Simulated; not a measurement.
# Relaxation around an F vacancy in CaF₂

An F vacancy in CaF₂, a crystal with space group Fm3̄m: neutral, in a supercell of 80 atoms whose total spin moment was set to 1 μB. The atoms were relaxed with PBEsol.

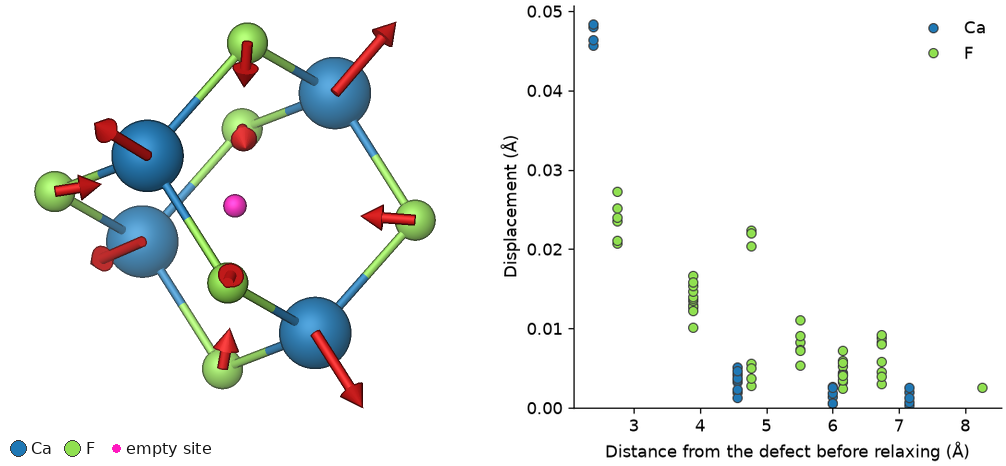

Left: the surroundings of the defect before relaxing, with arrows 31 times as long as the displacements. Right: how far each atom moves.

The nearest neighbours of the empty site are four Ca. Their distance from it grows from 2.38 to 2.43 Å on average. The largest displacement is 0.05 Å; beyond 5.8 Å, half the shortest distance between a defect and its periodic image, no atom moves by more than 0.01 Å.

Run time: 94 s on 8 threads of Arm Neoverse V2, shared host (relaxation of atoms, PBEsol, spin-polarised, Ca27F53, 80 atoms, k-mesh 1×1×1, cutoff 420 eV).
